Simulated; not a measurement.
## Run report: CHOSi, single-point calculation

System: CHOSi, multiplicity 2, SMILES [CH]=[Si]=O.
Method: UKS wB97M-V/def2-TZVPP.

The geometry is a minimum found at another level. The geometry comes from this level: PBE0-D4/def2-TZVP.

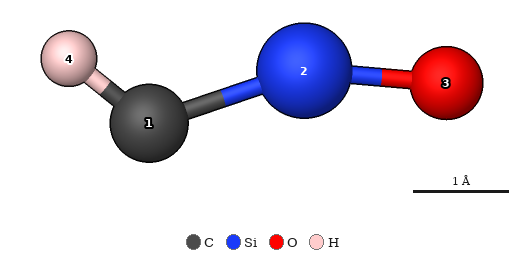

**Figure 1.** The input geometry (ball-and-stick view, seen on its broad side; atoms are numbered from 1 in the order of the input).

Key numbers

```csv
quantity,value
outcome,converged
total energy,−10974.0997 eV
⟨S²⟩,0.766
SCF solution under orbital rotations,stable
hardware,"2 threads of Arm Neoverse V2, 23 GiB of memory available, shared host"
wall time,15 s (CPU time 30 s)
peak memory,0.37 GiB
```

Input file
```yaml
crystal:
  periodic: [false, false, false]
  atoms:
    - {symbol: C, position_ang: [-0.817041, 0.306040, -0.616633]}
    - {symbol: Si, position_ang: [0.463264, -0.308782, 0.377183]}
    - {symbol: O, position_ang: [1.253528, -1.356420, 1.127075]}
    - {symbol: H, position_ang: [-0.899762, 1.359161, -0.887625]}
basis:
  gaussian: {orbitals: def2-TZVPP}
magnetization: {spin_polarized: true, initial_magnetization: 1}
hamiltonian: {xc: {name: wB97M-V}}
```

Launch command:
```bash
dft run in.yaml --threads 2 --pin off --events-out ev --progress --plain --max-ram 4352MiB
```

Output
```
Functional definition: wB97M-V
  name "wB97M-V"
  cite "Mardirossian & Head-Gordon, J. Chem. Phys. 144, 214110 (2016) doi:10.1063/1.4952647"
  cite "Becke, J. Chem. Phys. 107, 8554 (1997) doi:10.1063/1.475007"
  cite "Vydrov & Van Voorhis, J. Chem. Phys. 133, 244103 (2010) doi:10.1063/1.3521275"
  # Of w^i u^j: cxij and so on, Table III.
  parameter omega = 0.3/bohr
  parameter cx = 0.15
  parameter cx01 = 1.007
  parameter cx10 = 0.259
  parameter css00 = 0.443
  parameter css04 = -1.437
  parameter css10 = -4.535
  parameter css20 = -3.390
  parameter css43 = 4.278
  parameter cos00 = 1.000
  parameter cos10 = 1.358
  parameter cos20 = 2.924
  parameter cos21 = -8.812
  parameter cos60 = -1.390
  parameter cos61 = 9.142
  parameter b = 6.0
  parameter c = 0.01
  gx(w, u) = 1 - cx + cx01*u + cx10*w
  gss(w, u) = css00 + css04*u^4 + css10*w + css20*w^2 + css43*w^4*u^3
  gos(w, u) = cos00 + cos10*w + (cos20 + cos21*u)*w^2 + (cos60 + cos61*u)*w^6
  exchange = spin_sum(e_x_unif_sr(omega)*gx(b97_w, b97_u_x)) + cx*exact_x_sr(omega) + exact_x_lr(omega)
  correlation = spin_sum(e_c_pw_mod_same_spin*gss(b97_w, b97_u_same))
      + integral(e_c_pw_mod_opposite_spin*gos(b97_w_opposite, b97_u_opposite)) + vv10(b, c)
681 factors; their error is unknown
139 factors; integrals over basis functions are off by at most 2.2e-5 eV
mean field evaluation 1: about -10967.3633 eV, gradient 4.2e1 eV
mean field evaluation 2: about -10954.8349 eV, gradient 7.2e1 eV
mean field evaluation 4: about -10974.0254 eV, gradient 3.4e0 eV
mean field evaluation 8: about -10974.0924 eV, gradient 1.3e-1 eV
mean field evaluation 16: about -10974.0996 eV, gradient 2.2e-3 eV
mean field evaluation 32: about -10973.6522 eV, gradient 3.7e0 eV
mean field -10974.09964089 eV, -403.2907232910 hartree, gradient 3.5e-5 eV, S^2 0.766234; 4 other end points of the search recorded, 0 dependent functions left out
reference -10974.09967800 eV, -403.2907246546 hartree; 15, 14 occupied and 103, 104 virtual orbitals, 681 factors
Total energy: -10974.09967800 eV, -403.2907246546 hartree
```
